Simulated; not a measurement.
# H3S+ (triplet): correlated methods under varied settings at distance S1–H2 = 1.235 Å

Aim: run H3S+ (triplet) at one geometry under a spread of methods and options, and see what each costs and gives.

Program: an electronic-structure code, Gaussian basis. Level of theory: the settings change from run to run. These are calculated values, not measurements.

22 further runs of the same task are left out: 1 for a mislabelled method, 16 that didn't finish, 5 set aside as unsound or not needed.

## 1. The geometry

The geometry derives from a PBE0/def2-TZVP stationary point (not a proven minimum). One bond is set to the value named and the two fragments are kept rigid.

4 atoms, charge 1, spin multiplicity 3.

Atoms are counted from 1 here; the program's logs count them from 0.

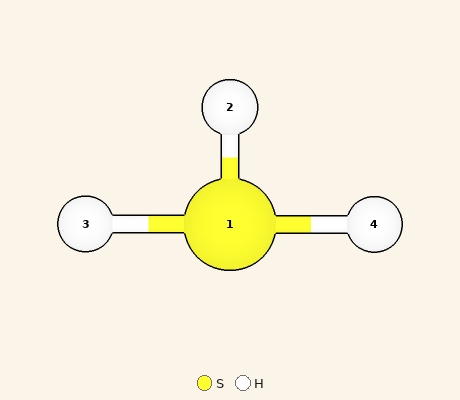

The geometry (sulfur yellow, hydrogen white); atoms are numbered from 1 in the order of the file.

## 2. CCSDT on UHF/6-31G

The input, in.yaml:

```yaml
crystal:
  periodic: [false, false, false]
  atoms:
    - {symbol: S, position_ang: [0.000000, -0.035586, 0.000000]}
    - {symbol: H, position_ang: [0.000000, 1.199414, 0.000000]}
    - {symbol: H, position_ang: [0.000000, -0.033675, 1.520127]}
    - {symbol: H, position_ang: [0.000000, -0.033675, -1.520127]}
basis:
  gaussian: {orbitals: 6-31G}
total_charge: 1
magnetization: {spin_polarized: true, initial_magnetization: 2}
correlation: {method: ccsdt, electrons: outside_noble_gas, diis_vectors: 1}
```

Run with:

```bash
dft run in.yaml --threads 1 --pin off --events-out ev --progress --plain --max-ram 2393MiB
```

The program printed:

```text
Functional definition: HF
  name "HF"
  cite "Fock, Z. Phys. 61, 126 (1930) doi:10.1007/BF01340294"
  parent pbe
  exchange = exact_x
  correlation = 0
388 factors; integrals over basis functions are off by at most 6.7e-8 eV
mean field evaluation 1: about -10848.8673 eV, gradient 7.3e0 eV
mean field evaluation 2: about -10848.8746 eV, gradient 7.3e0 eV
mean field evaluation 4: about -10849.4478 eV, gradient 1.1e0 eV
mean field evaluation 8: about -10849.4709 eV, gradient 4.7e-3 eV
mean field evaluation 16: about -10849.4709 eV, gradient 7.7e-6 eV
mean field -10849.47085456 eV, -398.7106998696 hartree, gradient 7.7e-6 eV, S^2 2.044968; 0 other end points of the search recorded, 0 dependent functions left out
5 core orbitals not correlated: weight in the atoms' cores, before any rotation towards them, 1.000 or more for the frozen orbitals, at most 0.000 for the correlated occupied ones
reference -10849.47085456 eV, -398.7106998696 hartree; 5, 3 occupied and 9, 11 virtual orbitals, 388 factors
second order -1.31855342 eV of doubles, -0.00000000 eV of singles
cycle   1  -1.64691102 eV  change   -3.3e-1 eV  update   5.4e-2
cycle   2  -1.88462918 eV  change   -2.4e-1 eV  update   2.9e-2
cycle   3  -1.91762291 eV  change   -3.3e-2 eV  update   9.0e-3
cycle   4  -1.92083336 eV  change   -3.2e-3 eV  update   3.1e-3
cycle   5  -1.91841317 eV  change    2.4e-3 eV  update   9.2e-4
cycle   6  -1.91690963 eV  change    1.5e-3 eV  update   4.1e-4
cycle   7  -1.91631631 eV  change    5.9e-4 eV  update   1.9e-4
cycle   8  -1.91599299 eV  change    3.2e-4 eV  update   1.0e-4
cycle   9  -1.91592230 eV  change    7.1e-5 eV  update   4.2e-5
cycle  10  -1.91590228 eV  change    2.0e-5 eV  update   2.1e-5
cycle  11  -1.91590081 eV  change    1.5e-6 eV  update   9.8e-6
cycle  12  -1.91590254 eV  change   -1.7e-6 eV  update   5.2e-6
cycle  13  -1.91590459 eV  change   -2.0e-6 eV  update   2.5e-6
cycle  14  -1.91590655 eV  change   -2.0e-6 eV  update   1.4e-6
cycle  15  -1.91590766 eV  change   -1.1e-6 eV  update   6.7e-7
cycle  16  -1.91590829 eV  change   -6.4e-7 eV  update   3.6e-7
Total energy: -10851.38676285 eV, -398.7811082007 hartree
```

Wall time 0.6 s (1 thread of Intel Xeon 6975P-C, shared host).

From the report: ⟨S²⟩ of the determinant 2.045 (pure triplet: 2.00); correlation -1.9159 eV; T1 0.016; largest double amplitude 0.14.

## 3. BCCD(T) on ROHF/cc-pVDZ

Edit in.yaml of step 2 so:

```diff
@@ -8,5 +8,5 @@
 basis:
-  gaussian: {orbitals: 6-31G}
+  gaussian: {orbitals: cc-pVDZ}
 total_charge: 1
-magnetization: {spin_polarized: true, initial_magnetization: 2}
-correlation: {method: ccsdt, electrons: outside_noble_gas, diis_vectors: 1}
+magnetization: {spin_polarized: false, initial_magnetization: 2}
+correlation: {method: bccd_t, electrons: outside_noble_gas}
```

Same command.

The program printed:

```text
Functional definition: HF
  name "HF"
  cite "Fock, Z. Phys. 61, 126 (1930) doi:10.1007/BF01340294"
  parent pbe
  exchange = exact_x
  correlation = 0
324 factors; integrals over basis functions are off by at most 1.0e-3 eV
mean field evaluation 1: about -10851.4174 eV, gradient 8.6e0 eV
mean field evaluation 2: about -10851.4492 eV, gradient 8.6e0 eV
mean field evaluation 4: about -10851.8420 eV, gradient 5.7e-1 eV
mean field evaluation 8: about -10851.8447 eV, gradient 1.1e-3 eV
mean field evaluation 16: about -10851.8447 eV, gradient 7.7e-6 eV
mean field -10851.84471388 eV, -398.7979375904 hartree, gradient 7.7e-6 eV, S^2 2.000000; 0 other end points of the search recorded, 0 dependent functions left out
5 core orbitals not correlated: weight in the atoms' cores, before any rotation towards them, 1.000 or more for the frozen orbitals, at most 0.000 for the correlated occupied ones
reference -10851.84471388 eV, -398.7979375904 hartree; 5, 3 occupied and 23, 25 virtual orbitals, 324 factors
second order -3.60454411 eV of doubles, -0.19274226 eV of singles
cycle   1  -4.34573164 eV  change   -5.4e-1 eV  update   5.1e-2
cycle   2  -4.51359745 eV  change   -1.7e-1 eV  update   1.9e-2
cycle   3  -4.52158488 eV  change   -8.0e-3 eV  update   5.5e-3
cycle   4  -4.52112966 eV  change    4.6e-4 eV  update   2.1e-3
cycle   5  -4.52085831 eV  change    2.7e-4 eV  update   8.4e-4
cycle   6  -4.52084095 eV  change    1.7e-5 eV  update   2.2e-4
cycle   7  -4.52086110 eV  change   -2.0e-5 eV  update   7.1e-5
cycle   8  -4.52082897 eV  change    3.2e-5 eV  update   2.6e-5
cycle   9  -4.52081613 eV  change    1.3e-5 eV  update   6.6e-6
cycle  10  -4.52081637 eV  change   -2.3e-7 eV  update   1.5e-6
perturbative correction -0.09786431 eV, -0.0035964469 hartree
Total energy: -10856.46339455 eV, -398.9676709745 hartree
```

Run time: 0.45 s. Hardware: 1 thread of Intel Xeon 6975P-C, shared host.

From the report: correlation -4.6187 eV; largest double amplitude 0.09.

## 4. HF/cc-pVDZ

Edit in.yaml of step 3 so:

```diff
@@ -10,3 +10,5 @@
 total_charge: 1
-magnetization: {spin_polarized: false, initial_magnetization: 2}
-correlation: {method: bccd_t, electrons: outside_noble_gas}
+magnetization: {spin_polarized: true, initial_magnetization: 2}
+hamiltonian: {xc: hf}
+scf: {lower_state_search: off}
+output: {forces: true, orbitals: {seedname: orbitals}}
```

The command is unchanged.

The program printed:

```text
Functional definition: HF
  name "HF"
  cite "Fock, Z. Phys. 61, 126 (1930) doi:10.1007/BF01340294"
  parent pbe
  exchange = exact_x
  correlation = 0
these checks for a lower state are left out or cut short: stability, starts, cluster_reference, orbital_swaps, neighbouring_geometries, increment
324 factors; integrals over basis functions are off by at most 1.0e-3 eV
mean field evaluation 1: about -10851.4256 eV, gradient 8.3e0 eV
mean field evaluation 2: about -10851.4602 eV, gradient 8.3e0 eV
mean field evaluation 4: about -10852.1965 eV, gradient 1.2e0 eV
mean field evaluation 8: about -10852.2196 eV, gradient 1.7e-4 eV
mean field -10852.21957079 eV, -398.8117133280 hartree, gradient 2.3e-6 eV, S^2 2.047156; 0 other end points of the search recorded, 0 dependent functions left out
the calculation of the forces begins
reference -10852.21957079 eV, -398.8117133280 hartree; 10, 8 occupied and 23, 25 virtual orbitals, 324 factors
Total energy: -10852.21957079 eV, -398.8117133280 hartree
Atom 0 at     0.000000    -0.035586     0.000000 Å, force    -0.000000    -4.197636    -0.000000 eV/Å
Atom 1 at     0.000000     1.199414     0.000000 Å, force     0.000000     4.373051     0.000000 eV/Å
Atom 2 at     0.000000    -0.033675     1.520127 Å, force     0.000000    -0.087708     0.209525 eV/Å
Atom 3 at     0.000000    -0.033675    -1.520127 Å, force    -0.000000    -0.087708    -0.209525 eV/Å
Dipole moment:     0.000000     0.200779    -0.000000 e Å
Checks for a lower state left out: stability, starts, cluster_reference, orbital_swaps, neighbouring_geometries, increment
```

Run time: 0.15 s. Hardware: 1 thread of Intel Xeon 6975P-C, shared host.

From the report: ⟨S²⟩ of the determinant 2.047 (pure triplet: 2.00).

## 5. CCSD(T)/6-31++G**

Edit in.yaml of step 4 so:

```diff
@@ -8,7 +8,8 @@
 basis:
-  gaussian: {orbitals: cc-pVDZ}
+  gaussian: {orbitals: "6-31++G**"}
 total_charge: 1
 magnetization: {spin_polarized: true, initial_magnetization: 2}
-hamiltonian: {xc: hf}
-scf: {lower_state_search: off}
-output: {forces: true, orbitals: {seedname: orbitals}}
+hamiltonian: {xc: {name: PBE0}}
+correlation: {method: ccsd_t, electrons: valence}
+scf: {lower_state_search: full}
+output: {forces: true}
```

Same command.

The program printed:

```text
Functional definition: PBE0
  name "PBE0"
  cite "Adamo & Barone, J. Chem. Phys. 110, 6158 (1999) doi:10.1063/1.478522"
  cite "Perdew, Burke & Ernzerhof, Phys. Rev. Lett. 77, 3865 (1996) doi:10.1103/PhysRevLett.77.3865"
  parent pbe
  parameter a = 0.25
  parameter kappa = 0.804
  parameter beta = 0.06672455060314922
  exchange = (1 - a)*pbe_x(kappa = kappa, mu = beta*pi^2/3) + a*exact_x
  correlation = pbe_c(beta = beta)
368 factors; integrals over basis functions are off by at most 1.7e-3 eV
mean field evaluation 1: about -10865.3849 eV, gradient 1.2e1 eV
mean field evaluation 2: about -10865.4733 eV, gradient 1.2e1 eV
mean field evaluation 4: about -10866.3376 eV, gradient 7.1e-1 eV
mean field evaluation 8: about -10866.3447 eV, gradient 8.2e-3 eV
mean field evaluation 16: about -10849.9682 eV, gradient 2.7e1 eV
mean field evaluation 32: about -10866.2507 eV, gradient 1.1e0 eV
mean field evaluation 64: about -10849.5735 eV, gradient 3.0e1 eV
mean field evaluation 96: about -10866.3447 eV, gradient 1.4e-5 eV
mean field evaluation 128: about -10866.3447 eV, gradient 9.7e-5 eV
mean field evaluation 160: about -10866.3447 eV, gradient 3.3e-3 eV
mean field -10866.34473268 eV, -399.3308034528 hartree, gradient 7.3e-6 eV, S^2 2.012257; 8 other end points of the search recorded, 0 dependent functions left out
5 core orbitals not correlated: weight in the atoms' cores, before any rotation towards them, 1.000 or more for the frozen orbitals, at most 0.000 for the correlated occupied ones
reference -10851.44384688 eV, -398.7832060000 hartree; 5, 3 occupied and 31, 33 virtual orbitals, 368 factors
second order -3.38743193 eV of doubles, -0.10604098 eV of singles
cycle   1  -3.93233874 eV  change   -4.4e-1 eV  update   4.7e-2
cycle   2  -4.10301380 eV  change   -1.7e-1 eV  update   1.9e-2
cycle   3  -4.11727573 eV  change   -1.4e-2 eV  update   6.1e-3
cycle   4  -4.11795939 eV  change   -6.8e-4 eV  update   2.1e-3
cycle   5  -4.11780123 eV  change    1.6e-4 eV  update   6.1e-4
cycle   6  -4.11784546 eV  change   -4.4e-5 eV  update   1.2e-4
cycle   7  -4.11786981 eV  change   -2.4e-5 eV  update   3.6e-5
cycle   8  -4.11786785 eV  change    2.0e-6 eV  update   1.4e-5
cycle   9  -4.11786572 eV  change    2.1e-6 eV  update   4.2e-6
cycle  10  -4.11786627 eV  change   -5.5e-7 eV  update   1.2e-6
perturbative correction -0.09512185 eV, -0.0034956634 hartree
the calculation of the forces begins
Total energy: -10855.65683500 eV, -398.9380304578 hartree
Atom 0 at     0.000000    -0.035586     0.000000 Å, force     0.000000    -3.893572     0.000000 eV/Å
Atom 1 at     0.000000     1.199414     0.000000 Å, force     0.000000     4.025161    -0.000000 eV/Å
Atom 2 at     0.000000    -0.033675     1.520127 Å, force     0.000000    -0.065794     0.007626 eV/Å
Atom 3 at     0.000000    -0.033675    -1.520127 Å, force    -0.000000    -0.065794    -0.007626 eV/Å
Dipole moment:     0.000000     0.195203    -0.000000 e Å
```

It took 3.2 s on 1 thread of Intel Xeon 6975P-C, shared host.

From the report: ⟨S²⟩ of the determinant 2.012 (pure triplet: 2.00); correlation -4.2130 eV; T1 0.009; largest double amplitude 0.07. The orbitals are Kohn-Sham ones, so correlation energy and T1 don't compare with those on Hartree-Fock orbitals.

## 6. CCSD/def2-SVP

Edit in.yaml of step 5 so:

```diff
@@ -8,8 +8,6 @@
 basis:
-  gaussian: {orbitals: "6-31++G**"}
+  gaussian: {orbitals: def2-SVP}
 total_charge: 1
 magnetization: {spin_polarized: true, initial_magnetization: 2}
-hamiltonian: {xc: {name: PBE0}}
-correlation: {method: ccsd_t, electrons: valence}
-scf: {lower_state_search: full}
-output: {forces: true}
+hamiltonian: {xc: {name: B3LYP}}
+correlation: {method: ccsd, electrons: valence}
```

Same command.

The program printed:

```text
Functional definition: B3LYP
  name "B3LYP"
  cite "Stephens, Devlin, Chabalowski & Frisch, J. Phys. Chem. 98, 11623 (1994) doi:10.1021/j100096a001"
  cite "Becke, Phys. Rev. A 38, 3098 (1988) doi:10.1103/PhysRevA.38.3098"
  cite "Lee, Yang & Parr, Phys. Rev. B 37, 785 (1988) doi:10.1103/PhysRevB.37.785"
  cite "Vosko, Wilk & Nusair, Can. J. Phys. 58, 1200 (1980) doi:10.1139/p80-159"
  parameter a0 = 0.2
  parameter ax = 0.72
  parameter ac = 0.81
  exchange = (1 - a0 - ax)*slater_x + ax*b88_x + a0*exact_x
  correlation = (1 - ac)*vwn_rpa_c + ac*lyp_c
318 factors; integrals over basis functions are off by at most 1.5e-3 eV
mean field evaluation 1: about -10867.0127 eV, gradient 1.1e1 eV
mean field evaluation 2: about -10867.0763 eV, gradient 1.1e1 eV
mean field evaluation 4: about -10867.8615 eV, gradient 6.9e-1 eV
mean field evaluation 8: about -10867.8662 eV, gradient 6.5e-3 eV
mean field evaluation 16: about -10867.8662 eV, gradient 6.5e-6 eV
mean field -10867.86616047 eV, -399.3867148930 hartree, gradient 6.5e-6 eV, S^2 2.010069; 0 other end points of the search recorded, 0 dependent functions left out
5 core orbitals not correlated: weight in the atoms' cores, before any rotation towards them, 1.000 or more for the frozen orbitals, at most 0.000 for the correlated occupied ones
reference -10848.52588241 eV, -398.6759727836 hartree; 5, 3 occupied and 23, 25 virtual orbitals, 318 factors
second order -3.57075158 eV of doubles, -0.13326285 eV of singles
cycle   1  -4.16203062 eV  change   -4.6e-1 eV  update   4.6e-2
cycle   2  -4.32519473 eV  change   -1.6e-1 eV  update   1.8e-2
cycle   3  -4.34035279 eV  change   -1.5e-2 eV  update   5.9e-3
cycle   4  -4.34116654 eV  change   -8.1e-4 eV  update   2.1e-3
cycle   5  -4.34093626 eV  change    2.3e-4 eV  update   5.9e-4
cycle   6  -4.34098007 eV  change   -4.4e-5 eV  update   1.1e-4
cycle   7  -4.34099696 eV  change   -1.7e-5 eV  update   3.3e-5
cycle   8  -4.34099554 eV  change    1.4e-6 eV  update   1.2e-5
cycle   9  -4.34099463 eV  change    9.1e-7 eV  update   3.6e-6
Total energy: -10852.86687704 eV, -398.8355013938 hartree
```

Wall time 0.54 s (1 thread of Intel Xeon 6975P-C, shared host).

From the report: ⟨S²⟩ of the determinant 2.010 (pure triplet: 2.00); correlation -4.3410 eV; T1 0.009; largest double amplitude 0.09. The orbitals are Kohn-Sham ones, so correlation energy and T1 don't compare with those on Hartree-Fock orbitals.

(Continued in part 2 of 2.)
